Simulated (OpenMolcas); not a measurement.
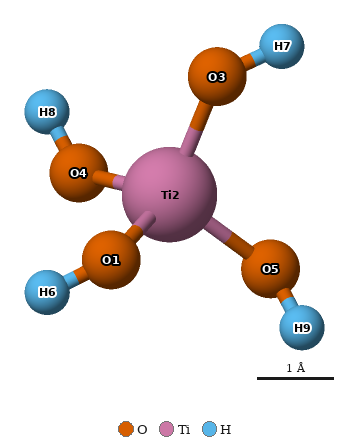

Fig. 1: The input geometry (ball-and-stick view, seen at a tilt; atoms are numbered from 1 in the order of the input). Sticks mark near contacts.

**TiH4O4: energy and gradient calculation (part 1 of 2)**

TiH4O4, SMILES O[Ti](O)(O)O, computed with B3LYP/def2-SVP, RKS (OpenMolcas 26.06).

The geometry comes from this level: PBE0-D4/def2-TZVP.

**Input file**
```
* H4O4Ti Kohn-Sham DFT
>>> EXPORT MOLCAS_PRINT=2

&gateway
  baslib = $CurrDir
  coord = struct.xyz
  basis = def2-SVP
  group = NoSym

&seward
  gridinput
  Grid=UltraFine
  End of Grid

&scf
  ksdft = B3LYP
  thresholds = 1e-10 1e-07 1e-07 1e-05
  prorbitals = 1 2

&alaska
```

**File struct.xyz**
```
9

O     -0.125250     1.268390    -1.272730
Ti     0.000070     0.000090    -0.000050
O      1.651710    -0.715310    -0.066120
O     -1.235630    -1.279200    -0.283830
O     -0.290490     0.726280     1.622320
H     -0.813470     1.413950    -1.922910
H      2.270980    -0.885970     0.644480
H     -1.123140    -2.176250    -0.600550
H     -0.334770     1.648010     1.879390
```

Run on 1 thread of Intel Xeon @ 2.50GHz (Skylake/Cascade Lake), 176 GiB of memory available, shared host.

Launched with:
```bash
export MOLCAS_MEM=1860
pymolcas test.inp > test.log
```

**Output**
```
--- Start Module: gateway ---

                                              &GATEWAY

                       available to each process: 1.9 GB of memory, 1 thread

 Basis Set     1 Label: O.DEF2-SVP
 Basis set is read from library:.
 basistype.tbl is not found

 Basis Set     2 Label: TI.DEF2-SVP
 Basis set is read from library:.
 basistype.tbl is not found

 Basis Set     3 Label: O.DEF2-SVP
 Basis set is read from library:.
 basistype.tbl is not found

 Basis Set     4 Label: H.DEF2-SVP
 Basis set is read from library:.
 basistype.tbl is not found

++    Symmetry information:
      ---------------------

                    Character Table for C1

                             E
                    a        1  x, y, xy, Rz, z, xz, Ry, yz, Rx, I
--

++    Basis set information:
      ----------------------

      Basis set label: O.DEF2-SVP.........

      Electronic valence basis set:
      ------------------
      Associated Effective Charge   8.000000 au
      Associated Actual Charge      8.000000 au
      Nuclear Model: Point charge

      Shell  nPrim  nBasis  Cartesian Spherical Contaminant
         s       7       3        X
         p       4       2        X
         d       1       1                 X

      Basis set label: TI.DEF2-SVP.........

      Electronic valence basis set:
      ------------------
      Associated Effective Charge  22.000000 au
      Associated Actual Charge     22.000000 au
      Nuclear Model: Point charge

      Shell  nPrim  nBasis  Cartesian Spherical Contaminant
         s      14       5        X
         p       9       3        X
         d       5       2                 X
         f       1       1                 X

      Basis set label: O.DEF2-SVP.........

      Electronic valence basis set:
      ------------------
      Associated Effective Charge   8.000000 au
      Associated Actual Charge      8.000000 au
      Nuclear Model: Point charge

      Shell  nPrim  nBasis  Cartesian Spherical Contaminant
         s       7       3        X
         p       4       2        X
         d       1       1                 X

      Basis set label: H.DEF2-SVP.........

      Electronic valence basis set:
      ------------------
      Associated Effective Charge   1.000000 au
      Associated Actual Charge      1.000000 au
      Nuclear Model: Point charge

      Shell  nPrim  nBasis  Cartesian Spherical Contaminant
         s       4       2        X
         p       1       1        X
--

++    Molecular structure info:
      -------------------------

                    ************************************************
                    **** Cartesian Coordinates / bohr, angstrom ****
                    ************************************************

     Center  Label                x              y              z                     x              y              z
        1      O1              -0.236688       2.396910      -2.405111             -0.125250       1.268390      -1.272730
        2      TI2              0.000132       0.000170      -0.000094              0.000070       0.000090      -0.000050
        3      O3               3.121280      -1.351740      -0.124949              1.651710      -0.715310      -0.066120
        4      O4              -2.335002      -2.417338      -0.536361             -1.235630      -1.279200      -0.283830
        5      O5              -0.548947       1.372470       3.065740             -0.290490       0.726280       1.622320
        6      H6              -1.537236       2.671978      -3.633773             -0.813470       1.413950      -1.922910
        7      H7               4.291530      -1.674241       1.217891              2.270980      -0.885970       0.644480
        8      H8              -2.122427      -4.112516      -1.134875             -1.123140      -2.176250      -0.600550
        9      H9              -0.632624       3.114288       3.551532             -0.334770       1.648010       1.879390

                    ***************************************
                    *    InterNuclear Distances / bohr    *
                    ***************************************

               1 O1            2 TI2           3 O3            4 O4            5 O5            6 H6
    1 O1       0.000000
    2 TI2      3.403608        0.000000
    3 O3       5.525166        3.403647        0.000000
    4 O4       5.574238        3.403642        5.574565        0.000000
    5 O5       5.574693        3.403533        5.574260        5.525195        0.000000
    6 H6       1.810165        4.765048        7.085473        6.010951        6.895573        0.000000
    7 H7       7.085561        4.764791        1.810169        6.894964        6.010592        8.740868
    8 H8       6.895081        4.765205        6.011514        1.810259        7.085626        7.253710
    9 H9       6.012736        4.765728        6.895919        7.085749        1.810227        7.255520

               7 H7            8 H8            9 H9
    7 H7       0.000000
    8 H8       7.253933        0.000000
    9 H9       7.254183        8.741203        0.000000

                    *******************************************
                    *    InterNuclear Distances / angstrom    *
                    *******************************************

               1 O1            2 TI2           3 O3            4 O4            5 O5            6 H6
    1 O1       0.000000
    2 TI2      1.801112        0.000000
    3 O3       2.923792        1.801132        0.000000
    4 O4       2.949760        1.801130        2.949933        0.000000
    5 O5       2.950000        1.801072        2.949772        2.923807        0.000000
    6 H6       0.957898        2.521555        3.749471        3.180858        3.648980        0.000000
    7 H7       3.749517        2.521419        0.957900        3.648658        3.180668        4.625468
    8 H8       3.648720        2.521638        3.181156        0.957948        3.749552        3.838498
    9 H9       3.181803        2.521915        3.649163        3.749617        0.957931        3.839456

               7 H7            8 H8            9 H9
    7 H7       0.000000
    8 H8       3.838616        0.000000
    9 H9       3.838749        4.625645        0.000000
--

            Nuclear Potential Energy            327.33509306 au

--- Stop Module: gateway /rc=_RC_ALL_IS_WELL_ ---

--- Start Module: seward ---

                                              &SEWARD

                       available to each process: 1.9 GB of memory, 1 thread

               SEWARD will generate:
                  Multipole Moment integrals up to order  2
                  Kinetic Energy integrals
                  Nuclear Attraction integrals (point charge)
                  One-Electron Hamiltonian integrals
                  Velocity integrals
                  Orbital angular momentum around (  0.0001   0.0001  -0.0001 )
                  Velocity quadrupole around (  0.0001   0.0001  -0.0001 )
                  Two-Electron Repulsion integrals

                   Integrals are discarded if absolute value <: 1.00E-14
                   Integral cutoff threshold is set to       <: 1.00E-16

            Nuclear Potential Energy            327.33509306 au

      Basis set specifications :
      Symmetry species         a
      Basis functions          107

--- Stop Module: seward /rc=_RC_ALL_IS_WELL_ ---
--- Module seward spent 6 seconds ---

--- Start Module: scf ---

                                                &SCF

                       available to each process: 1.9 GB of memory, 1 thread

 ###############################################################################
 ###     Minimized-density-differences option turned off!                    ###
 ###############################################################################
++    Input section:
      --------------

      Header of the integral files:

      Cartesian coordinates in angstrom:
      -----------------------------------------------------
      No.  Label        X            Y            Z
      -----------------------------------------------------
       1   O1        -0.12525000   1.26839000  -1.27273000
       2   TI2        0.00007000   0.00009000  -0.00005000
       3   O3         1.65171000  -0.71531000  -0.06612000
       4   O4        -1.23563000  -1.27920000  -0.28383000
       5   O5        -0.29049000   0.72628000   1.62232000
       6   H6        -0.81347000   1.41395000  -1.92291000
       7   H7         2.27098000  -0.88597000   0.64448000
       8   H8        -1.12314000  -2.17625000  -0.60055000
       9   H9        -0.33477000   1.64801000   1.87939000
      -----------------------------------------------------
      Nuclear repulsion energy =  327.33509306
--

++    Orbital specifications:
      -----------------------

      Symmetry species               1
                                     a
      Frozen orbitals                0
      Occupied orbitals             29
      Secondary orbitals            78
      Deleted orbitals               0
      Total number of orbitals     107
      Number of basis functions    107
--

      Molecular charge                           0.000

      Numerical integration parameters
      --------------------------------
      Radial quadrature type:                         MHL
      Size of radial grid:                            99
      Lebedev angular grid:                           41
      Angular grid pruned with the crowding factor:  1.00E+10
                                 and fading factor:  1.00E+01
      Screening threshold for integral computation:   1.00E-11
      Radial quadrature accuracy:                     1.00E-25
      Maximum batch size:                             128
      AO values are stored on disk
      The same grid will be used for all iterations.

      DFT functional specifications
      -----------------------------
      Using Libxc version: 6.2.2
      Please cite the following reference:
      S. Lehtola, C. Steigemann, M. J.T. Oliveira, and M. A.L. Marques.,  SoftwareX 7, 1–5 (2018) doi:10.1016/j.softx.2017.11.002

      * B3LYP

++    Optimization specifications:
      ----------------------------

      SCF Algorithm: Conventional
      D(i)-D(i-1) density differences are used
      Number of density matrices in core                 5
      Maximum number of NDDO SCF iterations            400
      Maximum number of HF SCF iterations              400
      Threshold for SCF energy change             1.00E-10
      Threshold for density matrix                1.00E-07
      Threshold for Fock matrix                   1.00E-07
      Threshold for linear dependence             1.00E-09
      Threshold at which DIIS is turned on        1.50E-01
      Maximum depth in the DIIS procedure                5
      Maximum depth in the BFGS Hessian update          30
      Threshold at which QNR/C2DIIS is turned on  7.50E-02
      Threshold for Norm(delta) (QNR/C2DIIS)      1.00E-05
      All orbitals punched on: SCFORB
--

      Input vectors read from INPORB
      Orbital file label: *Guess orbitals

++ Convergence information
                                   B3LYP      iterations: Energy and convergence statistics

Iter     Tot. B3LYP      One-elec.       Two-elec.     Energy      Max Dij or  Max Fij      DNorm      TNorm      AccCon     Time
         Energy          Energy          Energy        Change      Delta Norm                                                in Sec.

 The total and one-electron energies are shifted by a value of      1000. a.u.

   1  -152.220558093 -1294.657888918   815.102237766   0.00E+00    5.63E-01*   9.80E-02*    1.10E+01   2.59E+02   None         4.
   2  -151.476642432 -1310.720899927   831.909164437   7.44E-01*   1.95E-01*   1.13E-01*    3.12E+00   2.62E+02   EDIIS        2.
   3  -152.585690433 -1291.910415232   811.989631740  -1.11E+00*   2.67E-01*   4.11E-02*    1.75E+00   2.59E+02   EDIIS        2.
   4  -152.479899469 -1304.722717851   824.907725323   1.06E-01*   3.65E-02*   3.03E-02*    1.05E+00   2.61E+02   EDIIS        2.
   5  -152.656813736 -1297.583554085   817.591647290  -1.77E-01*   9.11E-03*   5.00E-03*    2.29E-01   2.60E+02   c2DIIS       3.
   6  -152.658077571 -1296.466939218   816.473768589  -1.26E-03*   1.99E-02*   4.26E-03*    8.97E-02   2.60E+02   QNRc2DIIS    2.
   7  -152.657769480 -1296.999184947   817.006322409   3.08E-04*   1.50E-02*   6.40E-03*    8.15E-02   2.60E+02   QNRc2DIIS    2.
   8  -152.658274453 -1297.035889540   817.042522028  -5.05E-04*   6.78E-03*   3.19E-03*    4.84E-02   2.60E+02   QNRc2DIIS    2.
   9  -152.658402721 -1296.762952292   816.769456513  -1.28E-04*   3.43E-04*   1.09E-04*    2.28E-02   2.60E+02   QNRc2DIIS    2.
  10  -152.658403152 -1296.771985868   816.778489658  -4.31E-07*   3.27E-05*   5.37E-06*    1.52E-03   2.60E+02   QNRc2DIIS    2.
  11  -152.658403152 -1296.771945753   816.778449542  -4.75E-10*   1.72E-05*   3.86E-06*    1.30E-04   2.60E+02   QNRc2DIIS    2.
  12  -152.658403152 -1296.771879641   816.778383430  -3.14E-10*   7.72E-06    1.57E-06*    6.02E-05   2.60E+02   QNRc2DIIS    2.
  13  -152.658403152 -1296.771882657   816.778386445  -1.23E-10*   8.05E-07    2.70E-07*    3.27E-05   2.60E+02   QNRc2DIIS    2.
  14  -152.658403152 -1296.771888804   816.778392592   4.55E-13*   1.44E-07    3.82E-08     3.20E-06   2.60E+02   QNRc2DIIS    2.
  15  -152.658403152 -1296.771886770   816.778390558  -1.82E-12    6.87E-08    1.65E-08     5.38E-07   2.60E+02   QNRc2DIIS    3.

       Convergence after  15 Iterations
--

 *****************************************************************************************************************************
 *                                             SCF/KS-DFT Program, Final results                                             *
 *                                                       Final Results                                                       *
 *****************************************************************************************************************************

::    Total KS-DFT energy                           -1152.6584031525
      One-electron energy                           -2296.7718867696
      Two-electron energy                             816.7783905583
      Nuclear repulsion energy                        327.3350930589
      Kinetic energy (interpolated)                  1148.8585875117
      Virial theorem                                    1.0033074703
      Total spin, S(S+1)                                0.0000000000
      Total spin, S                                     0.0000000000
      Max non-diagonal density matrix element           0.0000000602
      Max non-diagonal Fock matrix element              0.0000000096

      All orbitals with orbital energies smaller than  E(LUMO)+0.5 are printed

++    Molecular orbitals:
      -------------------

      Title: RKS-DFT orbitals

      Molecular orbitals for symmetry species 1: a
```

Timing: the OpenMolcas run behind this (9 atoms in its input) took 66 s of wall time on one thread of Intel Xeon Platinum 8259CL (Skylake/Cascade Lake). The machine was shared, so the time is rough.
